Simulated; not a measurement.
## Geometry relaxation, with input and output: Mg6ClO6 (part 1 of 3)

Mg6ClO6 (slab, 26 atoms in the cell), computed with DFT PBE+D3(BJ), scalar-relativistic, plane waves, PAW, no spin polarisation.

The structure derives from an entry of the Crystallography Open Database. The input holds or restrains some coordinates. Forces given for the steps count only the free coordinates. It belongs to a series of runs on one base structure; here: 1 Cl2 a cell, tilted, over a top Mg site.

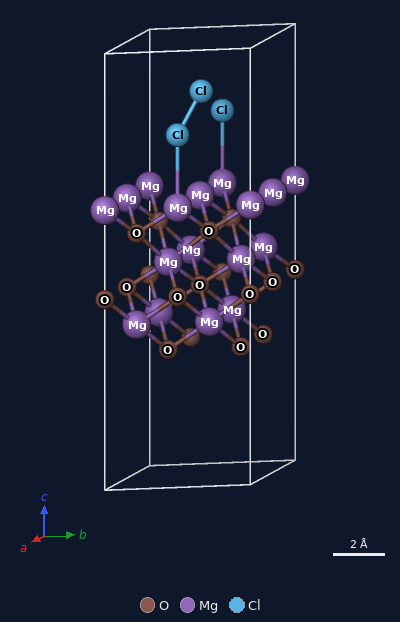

**Figure 1.** The starting structure (ball-and-stick view of the cell of the calculation, with the vacuum cut short, seen slightly off an axis). An atom can appear more than once, as a periodic image.

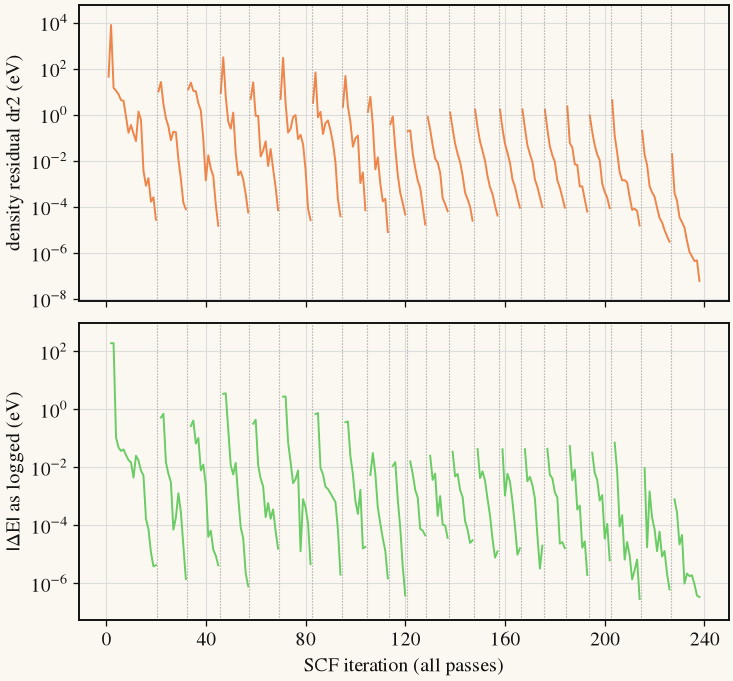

**Figure 2.** Convergence of the self-consistent field: density residual dr2 and size of the energy change against the SCF iteration. The dotted lines part the SCF passes of the relaxation: geometry steps, rejected trials and re-solves on a re-selected basis. The 22 passes take 7 to 20 iterations each, 238 in all.

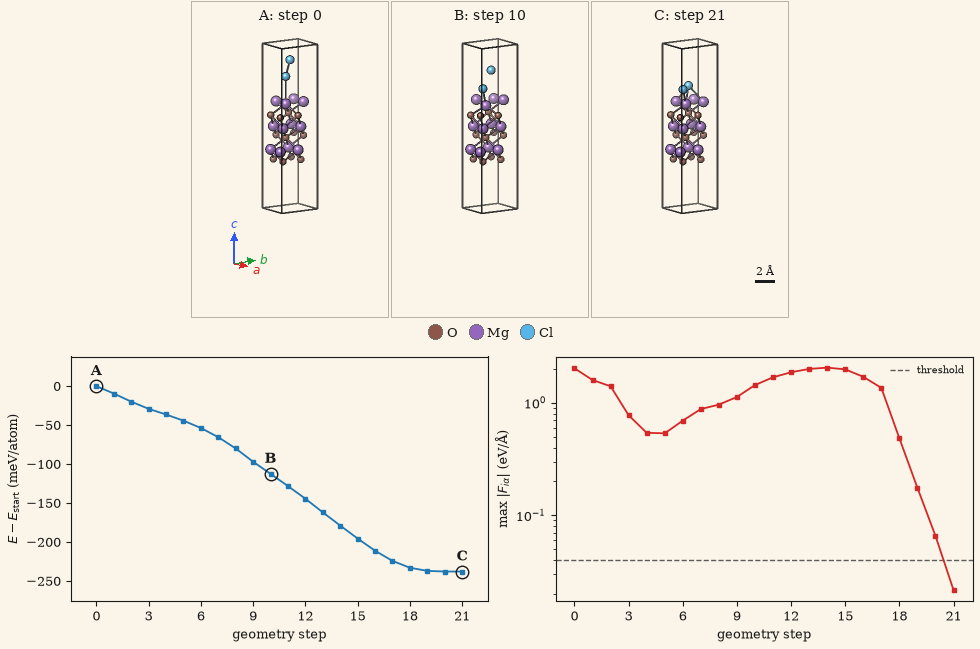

**Figure 3.** Frames of the restrained relaxation (ball-and-stick view of the cell of the calculation, with the vacuum cut short (origin shifted), seen slightly off an axis) above the curves, on which the letters mark them (the first geometry is step 0 here and step 1 in the log).

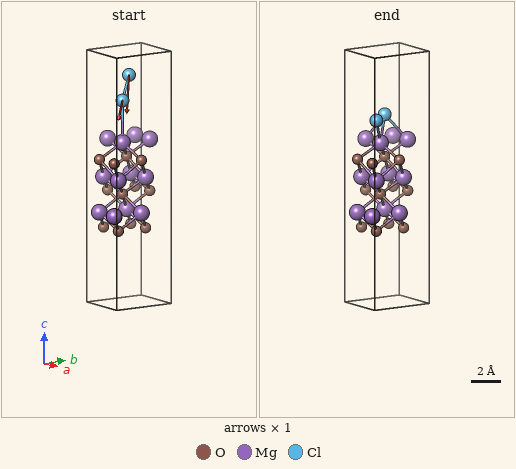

**Figure 4.** Before (left) and after (right) the restrained relaxation, at one scale (ball-and-stick view of the cell of the calculation, with the vacuum cut short (origin shifted), seen slightly off an axis). The red arrows give the displacements, at true length. Over 21 geometry steps the energy falls by 238 meV per atom. Largest force component: 2 eV/Å at the start, 0.022 eV/Å at the end. The largest move is that of Cl26, 2.94 Å. By element the largest moves are Cl 2.94 Å, Mg 0.05 Å, O 0.03 Å. The lattice vectors keep their values. Distances before and after: Mg23–Cl26 5.204 → 2.495 Å, Mg22–Cl26 5.037 → 2.491 Å, Mg21–Cl26 4.755 → 2.492 Å, Mg22–Cl25 4.183 → 2.448 Å. New bonds form: Mg21–Cl26 (4.76 → 2.49 Å), Mg22–Cl25 (4.18 → 2.45 Å), Mg22–Cl26 (5.04 → 2.49 Å), Mg23–Cl25 (4.18 → 2.45 Å). Bonds break: Cl25–Cl26 (2.00 → 3.44 Å). Among the angles that change: O17–Mg21–Cl25 123.5° → 168.5°, O18–Mg21–Cl25 123.5° → 94.5°, Mg15–O20–Mg24 175.1° → 172.2°. (Atoms are counted from 1 in the order of the input.)

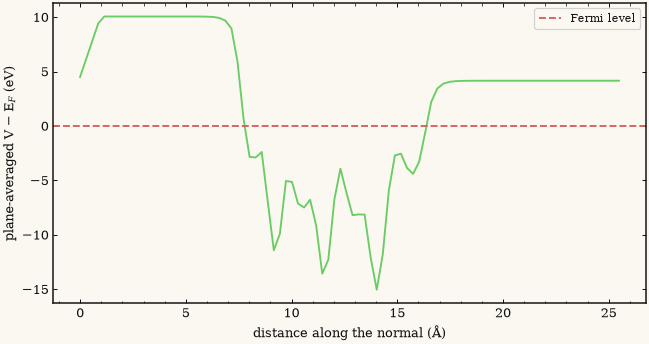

**Figure 5.** Plane average of the electrostatic potential energy of an electron across the cell, from the Fermi level. The vacuum level lies 4.16 eV above the Fermi level on the upper side and 10.06 eV on the lower.

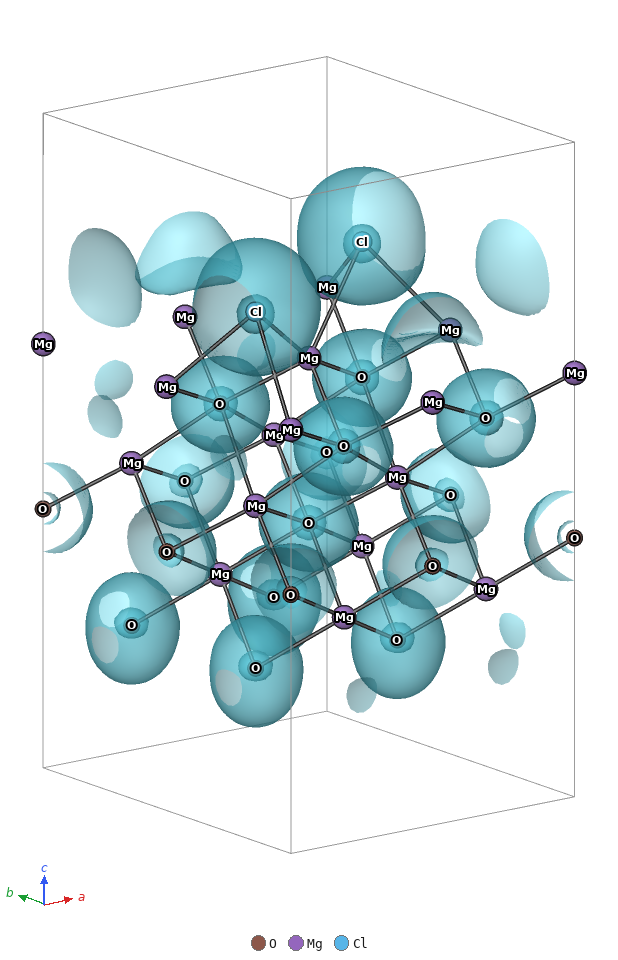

**Figure 6.** Isosurface of the electron localisation function at 0.65 (cyan), seen at an oblique angle. Only the valence region is drawn (cores and ρ < 0.01 e/Å³ removed). Sticks mark near contacts. Along the contacts the grid gives the following. Mg–O (2.03 Å): the ELF is about 0.30 at the midpoint; no shared pair; the contact is polar. Mg–Cl (2.45 Å): the ELF is about 0.65 at the midpoint; a polar contact without a shared pair, in a metal. Core electrons are frozen (PAW), so the fields are smoothed inside the atomic spheres.

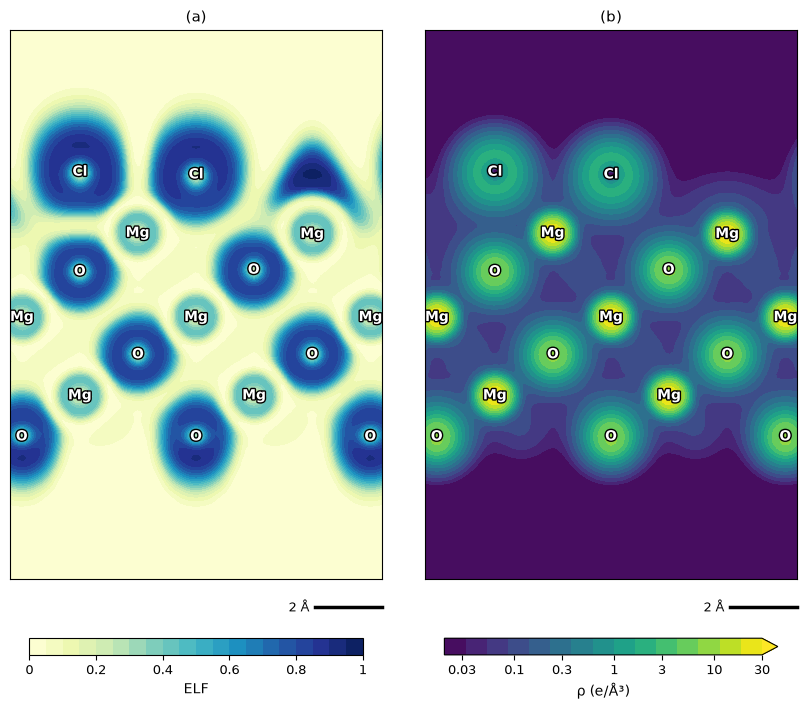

**Figure 7.** (a) electron localisation function; (b) valence electron density on the (110) plane of the calculation cell, a cut from vacuum to vacuum. Mg–O (2.05 Å): ρ is about 0.39 e/Å³ halfway; the ELF is about 0.35 at the midpoint; a polar contact without a shared pair, in a metal. Mg–Cl (2.45 Å): the density is about 0.34 e/Å³ at the midpoint; the ELF is about 0.65 at the midpoint. Mg–O (2.10 Å): ρ is about 0.33 e/Å³ halfway; the ELF is about 0.30 at the midpoint (a polar contact without a shared pair, in a metal). Mg–O (2.18 Å): ρ at the midpoint is about 0.28 e/Å³; the ELF is about 0.30 at the midpoint (a polar contact without a shared pair, in a metal). Mg–O (2.21 Å): the density is about 0.27 e/Å³ at the midpoint; the ELF is about 0.30 at the midpoint (a polar contact without a shared pair, in a metal). The density dies away to nearly zero in the vacuum.

The input that produced these results follows, with the program's output.

### Input file
```yaml
crystal:
  lattice:
    - [5.9506164682, 0.0, 0.0]
    - [-2.9753082341, 5.1533850297, 0.0]
    - [0.0, 0.0, 25.7696225009]
  atoms:
    - { symbol: O, position: [0.1666666667, 0.3333333333, 0.310443042] }
    - { symbol: O, position: [0.1666666667, 0.8333333333, 0.310443042] }
    - { symbol: O, position: [0.6666666667, 0.3333333333, 0.310443042] }
    - { symbol: O, position: [0.6666666667, 0.8333333333, 0.310443042] }
    - { symbol: Mg, position: [0.3333333333, 0.1666666667, 0.3575785598] }
    - { symbol: Mg, position: [0.3333333333, 0.6666666667, 0.3575785598] }
    - { symbol: Mg, position: [0.8333333333, 0.1666666667, 0.3575785598] }
    - { symbol: Mg, position: [0.8333333333, 0.6666666667, 0.3575785598] }
    - { symbol: O, position: [0.5, 0.5, 0.4047140776] }
    - { symbol: O, position: [0.5, 0.0, 0.4047140776] }
    - { symbol: O, position: [0.0, 0.5, 0.4047140776] }
    - { symbol: O, position: [0.0, 0.0, 0.4047140776] }
    - { symbol: Mg, position: [0.6666666667, 0.3333333333, 0.4481638331] }
    - { symbol: Mg, position: [0.6666666667, 0.8333333333, 0.4481638331] }
    - { symbol: Mg, position: [0.1666666667, 0.3333333333, 0.4481638331] }
    - { symbol: Mg, position: [0.1666666667, 0.8333333333, 0.4481638331] }
    - { symbol: O, position: [0.8333333333, 0.6666666667, 0.50092119] }
    - { symbol: O, position: [0.8333333333, 0.1666666667, 0.50092119] }
    - { symbol: O, position: [0.3333333333, 0.6666666667, 0.50092119] }
    - { symbol: O, position: [0.3333333333, 0.1666666667, 0.50092119] }
    - { symbol: Mg, position: [0.0, 0.5, 0.544960243] }
    - { symbol: Mg, position: [0.0, 0.0, 0.544960243] }
    - { symbol: Mg, position: [0.5, 0.5, 0.544960243] }
    - { symbol: Mg, position: [0.5, 0.0, 0.544960243] }
    - { symbol: Cl, position: [0.0, 0.5, 0.6590480609] }
    - { symbol: Cl, position: [-0.0503091356, 0.6468849981, 0.7248736274] }
basis:
  ecutwfc: 420
kpoints:
  mp_grid: { grid: [3, 3, 1] }
hamiltonian:
  xc: pbe
  dispersion: d3bj
scf:
  occupations: { method: gaussian, width: 0.05 }
output:
  forces: true
  eigenvalues: true
  write_density: true
  write_potential: true
  elf: true
  volumetric_format: npy
relax:
  adjacent_minimum: "off"
  f_tol: 0.04
  max_steps: 100
  constraints: [{ sites: [0, 1, 2, 3, 4, 5, 6, 7, 8, 9, 10, 11] }]
efield:
  axis: 3
  dipole_correction: true
  ramp_width: 0.04
```

Launch command:
```bash
dft run input.yaml --threads 4 --pin off --max-ram 12288MiB --backend cpu --events-out ev --progress --plain --runs-dir out
```

### The program's output
```
Engine: dft, x86_64-unknown-linux-gnu
Pseudopotentials: kind: paw
Pseudopotential: O, paw, valence charge 6, recommended cutoff 420 eV (normal), O.paw
Pseudopotential: Mg, paw, valence charge 10, recommended cutoff 420 eV (normal), Mg.paw
Pseudopotential: Cl, paw, valence charge 7, recommended cutoff 420 eV (normal), Cl.paw
Functional definition: PBE
  parameter kappa = 0.804
  parameter beta = 0.06672455060314922
  exchange = pbe_x(kappa = kappa, mu = beta*pi^2/3)
  correlation = pbe_c(beta = beta)
Crystal: 26 atoms, lattice volume = 790.247 Å³
Basis set: ecut = 420 eV, 15375 PW (Γ), exchange–correlation on 80×80×360 points (8 copies of the dense FFT grid, shifted against one another)
Bands: 129, of which v1, the nominal top of the filled ones, is band 103 counted from 1 (102 counted from 0)
Symmetry: 1 space group operations
Space group: P1 (ITA 1), of the structure as read, at distance tolerance 9.2e-5 Å
k-points: 5 of 9 (time reversal used)
Non-local potential: O, projectors of the file, l = 0: 2, l = 1: 2, l = 2: 1
Non-local potential: Mg, projectors of the file, l = 0: 3, l = 1: 2, l = 2: 1
Non-local potential: Cl, projectors of the file, l = 0: 2, l = 1: 2, l = 2: 2
PAW form: soft (Blöchl's): semilocal exchange-correlation on the pseudo side does not see the compensation charge
PAW one-centre angular grid: O, 110 points (default); XC on 64 Gauss nodes
PAW one-centre angular grid: Mg, 110 points (default); XC on 64 Gauss nodes
PAW one-centre angular grid: Cl, 110 points (default); XC on 64 Gauss nodes
Initial density: superposition of atomic densities (neutral atoms: chi_scale 0, normalization atom), corrected by the library's trained network
Initial wavefunctions: pseudopotential atomic-orbital guess
Functional: x = pbe(κ = 0.804, μ = 0.2195149727645171), c = pbe(β = 0.06672455060314922)
SCF iter   1: F=—  HF=-32073.733968 eV  |F-HF|=—  |Δ(HF+E_count)|=         —  Δρ=2.10e-2  dr2=4.48e1  ethr=1.77e-3  p=0.518 e·Å  D=1.19e-1 V/Å  ΔV_dip=-3.06 eV  dr2_dipole=2.11e1  V_vac-E_F(+/−)=6.52/9.58 eV  ⟨swp⟩=10.0  Hψ=3390  notcnv=0  defer=68
efield: sawtooth ramp at fractional position 0.9977 (placed from the atoms, in the widest stretch of the axis that holds none; the zero of the levels goes with the place), width 0.0400; the density the first Hamiltonian is built on has a dipole p = 0.518 e·Å; the dipole correction subtracts the counter field D = 1.19e-1 V/Å, which shifts the + side's vacuum level by -3.06 eV against the − side's; the planar-averaged density in the ramp window peaks in size at 2.5e-5 e/Å³
preconditioner: auto → LDOS  [insulator: Δε(μ)=0.258 eV  Ē_g=12.976 eV  σ=0.050 eV  W_gap=0.83  n_scr=136 (ndim 8)  ℏωp=13.9 eV  f_vac=0.577  D(μ)=9.42/eV (n_scr^D=54)  ε∞_Penn≈2.1  β→1.0]
SCF iter   2: F=—  HF=-32265.802535 eV  |F-HF|=—  |Δ(HF+E_count)|=    1.92e2  Δρ=2.22e-1  dr2=7.90e3  ethr=1.77e-3  p=3.355 e·Å  D=7.68e-1 V/Å  ΔV_dip=-19.80 eV  dr2_dipole=7.09e3  V_vac-E_F(+/−)=-3.24/16.56 eV  ⟨swp⟩=10.6  Hψ=1899  notcnv=0  defer=92  recentre
SCF iter   3: F=—  HF=-32072.732656 eV  |F-HF|=—  |Δ(HF+E_count)|=    1.93e2  Δρ=9.88e-3  dr2=1.47e1  ethr=1.77e-3  p=0.608 e·Å  D=1.39e-1 V/Å  ΔV_dip=-3.59 eV  dr2_dipole=7.37e0  V_vac-E_F(+/−)=6.09/9.67 eV  ⟨swp⟩=4.8  Hψ=1492  notcnv=0  defer=105
SCF iter   4: F=—  HF=-32072.624174 eV  |F-HF|=—  |Δ(HF+E_count)|=   1.08e-1  Δρ=1.52e-2  dr2=1.11e1  ethr=1.77e-3  p=0.489 e·Å  D=1.12e-1 V/Å  ΔV_dip=-2.88 eV  dr2_dipole=3.30e0  V_vac-E_F(+/−)=6.97/9.86 eV  ⟨swp⟩=2.4  Hψ=781  notcnv=0  defer=98
SCF iter   5: F=—  HF=-32072.575488 eV  |F-HF|=—  |Δ(HF+E_count)|=   4.87e-2  Δρ=7.71e-3  dr2=7.74e0  ethr=1.77e-3  p=0.415 e·Å  D=9.51e-2 V/Å  ΔV_dip=-2.45 eV  dr2_dipole=4.83e0  V_vac-E_F(+/−)=7.40/9.86 eV  ⟨swp⟩=1.2  Hψ=751  notcnv=0  defer=98
SCF iter   6: F=—  HF=-32072.538514 eV  |F-HF|=—  |Δ(HF+E_count)|=   3.70e-2  Δρ=5.53e-3  dr2=4.33e0  ethr=1.77e-3  p=0.396 e·Å  D=9.06e-2 V/Å  ΔV_dip=-2.34 eV  dr2_dipole=3.00e0  V_vac-E_F(+/−)=7.56/9.91 eV  ⟨swp⟩=1.2  Hψ=548  notcnv=0  defer=98
SCF iter   7: F=—  HF=-32072.496547 eV  |F-HF|=—  |Δ(HF+E_count)|=   4.20e-2  Δρ=8.48e-3  dr2=4.06e0  ethr=1.77e-3  p=0.415 e·Å  D=9.50e-2 V/Å  ΔV_dip=-2.45 eV  dr2_dipole=8.54e-1  V_vac-E_F(+/−)=7.57/10.03 eV  ⟨swp⟩=1.0  Hψ=547  notcnv=0  defer=98
SCF iter   8: F=—  HF=-32072.470000 eV  |F-HF|=—  |Δ(HF+E_count)|=   2.65e-2  Δρ=2.08e-3  dr2=8.19e-1  ethr=1.77e-3  p=0.427 e·Å  D=9.77e-2 V/Å  ΔV_dip=-2.52 eV  dr2_dipole=7.80e-1  V_vac-E_F(+/−)=7.46/9.99 eV  ⟨swp⟩=1.0  Hψ=745  notcnv=0  defer=98
SCF iter   9: F=—  HF=-32072.452015 eV  |F-HF|=—  |Δ(HF+E_count)|=   1.80e-2  Δρ=1.56e-3  dr2=1.65e-1  ethr=3.98e-4  p=0.449 e·Å  D=1.03e-1 V/Å  ΔV_dip=-2.65 eV  dr2_dipole=1.36e-1  V_vac-E_F(+/−)=7.36/10.02 eV  ⟨swp⟩=2.0  Hψ=701  notcnv=0  defer=98
SCF iter  10: F=—  HF=-32072.437141 eV  |F-HF|=—  |Δ(HF+E_count)|=   1.49e-2  Δρ=1.41e-3  dr2=3.60e-1  ethr=8.03e-5  p=0.481 e·Å  D=1.10e-1 V/Å  ΔV_dip=-2.84 eV  dr2_dipole=3.84e-1  V_vac-E_F(+/−)=7.17/10.02 eV  ⟨swp⟩=1.8  Hψ=631  notcnv=0  defer=98  recentre
SCF iter  11: F=—  HF=-32072.441597 eV  |F-HF|=—  |Δ(HF+E_count)|=   4.46e-3  Δρ=1.81e-3  dr2=1.52e-1  ethr=8.03e-5  p=0.469 e·Å  D=1.07e-1 V/Å  ΔV_dip=-2.77 eV  dr2_dipole=4.55e-2  V_vac-E_F(+/−)=7.26/10.04 eV  ⟨swp⟩=1.8  Hψ=551  notcnv=0  defer=98
SCF iter  12: F=—  HF=-32072.416278 eV  |F-HF|=—  |Δ(HF+E_count)|=   2.53e-2  Δρ=1.12e-3  dr2=7.17e-2  ethr=7.36e-5  p=0.532 e·Å  D=1.22e-1 V/Å  ΔV_dip=-3.14 eV  dr2_dipole=4.64e-2  V_vac-E_F(+/−)=6.93/10.08 eV  ⟨swp⟩=2.0  Hψ=617  notcnv=0  defer=98
SCF iter  13: F=—  HF=-32072.398804 eV  |F-HF|=—  |Δ(HF+E_count)|=   1.75e-2  Δρ=4.46e-3  dr2=1.39e0  ethr=3.48e-5  p=0.719 e·Å  D=1.65e-1 V/Å  ΔV_dip=-4.24 eV  dr2_dipole=6.94e-1  V_vac-E_F(+/−)=5.81/10.06 eV  ⟨swp⟩=2.2  Hψ=1000  notcnv=0  defer=101  recentre
SCF iter  14: F=—  HF=-32072.390993 eV  |F-HF|=—  |Δ(HF+E_count)|=   7.81e-3  Δρ=2.86e-3  dr2=6.11e-1  ethr=3.48e-5  p=0.731 e·Å  D=1.67e-1 V/Å  ΔV_dip=-4.31 eV  dr2_dipole=3.17e-1  V_vac-E_F(+/−)=5.74/10.05 eV  ⟨swp⟩=1.0  Hψ=544  notcnv=0  defer=101
SCF iter  15: F=—  HF=-32072.385734 eV  |F-HF|=—  |Δ(HF+E_count)|=   5.26e-3  Δρ=4.26e-4  dr2=3.71e-3  ethr=3.48e-5  p=0.789 e·Å  D=1.81e-1 V/Å  ΔV_dip=-4.65 eV  dr2_dipole=1.12e-3  V_vac-E_F(+/−)=5.41/10.06 eV  ⟨swp⟩=1.2  Hψ=545  notcnv=0  defer=101
SCF iter  16: F=—  HF=-32072.385565 eV  |F-HF|=—  |Δ(HF+E_count)|=   1.69e-4  Δρ=2.35e-4  dr2=8.34e-4  ethr=1.80e-6  p=0.788 e·Å  D=1.80e-1 V/Å  ΔV_dip=-4.65 eV  dr2_dipole=5.57e-5  V_vac-E_F(+/−)=5.41/10.06 eV  ⟨swp⟩=2.0  Hψ=825  notcnv=0  defer=101
SCF iter  17: F=—  HF=-32072.385640 eV  |F-HF|=—  |Δ(HF+E_count)|=   7.48e-5  Δρ=2.23e-4  dr2=1.78e-3  ethr=4.05e-7  p=0.789 e·Å  D=1.81e-1 V/Å  ΔV_dip=-4.66 eV  dr2_dipole=6.26e-4  V_vac-E_F(+/−)=5.41/10.07 eV  ⟨swp⟩=2.0  Hψ=704  notcnv=0  defer=101  recentre
SCF iter  18: F=—  HF=-32072.385628 eV  |F-HF|=—  |Δ(HF+E_count)|=   1.17e-5  Δρ=1.41e-4  dr2=1.69e-4  ethr=4.05e-7  p=0.790 e·Å  D=1.81e-1 V/Å  ΔV_dip=-4.66 eV  dr2_dipole=7.30e-10  V_vac-E_F(+/−)=5.41/10.07 eV  ⟨swp⟩=1.8  Hψ=548  notcnv=0  defer=101
SCF iter  19: F=—  HF=-32072.385624 eV  |F-HF|=—  |Δ(HF+E_count)|=   3.88e-6  Δρ=7.64e-5  dr2=2.64e-4  ethr=8.20e-8  p=0.790 e·Å  D=1.81e-1 V/Å  ΔV_dip=-4.66 eV  dr2_dipole=1.18e-4  V_vac-E_F(+/−)=5.40/10.07 eV  ⟨swp⟩=2.0  Hψ=760  notcnv=0  defer=101
SCF iter  20: F=-32072.385628 eV  HF=-32072.385629 eV  |F-HF|=7.43e-7  |Δ(HF+E_count)|=   4.29e-6  Δρ=4.19e-5  dr2=2.77e-5  ethr=1.94e-8  p=0.790 e·Å  D=1.81e-1 V/Å  ΔV_dip=-4.66 eV  dr2_dipole=5.72e-7  V_vac-E_F(+/−)=5.40/10.07 eV  ⟨swp⟩=31.6  Hψ=8191  notcnv=0
SCF 1 converged in 20 iterations: F = -32072.385628 eV  dr2 = 2.77e-5
  greatest PAW one-centre occupation: 1.000 electrons in one spin orbital (limit 2), on the Mg atom at site 15 (counted from 0), in its partial waves of l = 0
```

The PBE+D3(BJ) relaxation behind this (26 atoms in its input) needed 6.3 min of wall time on 4 threads of Intel Xeon Platinum 8488C (Sapphire Rapids), with a peak memory of 2.2 GiB. The host was shared, and the program was a development build.
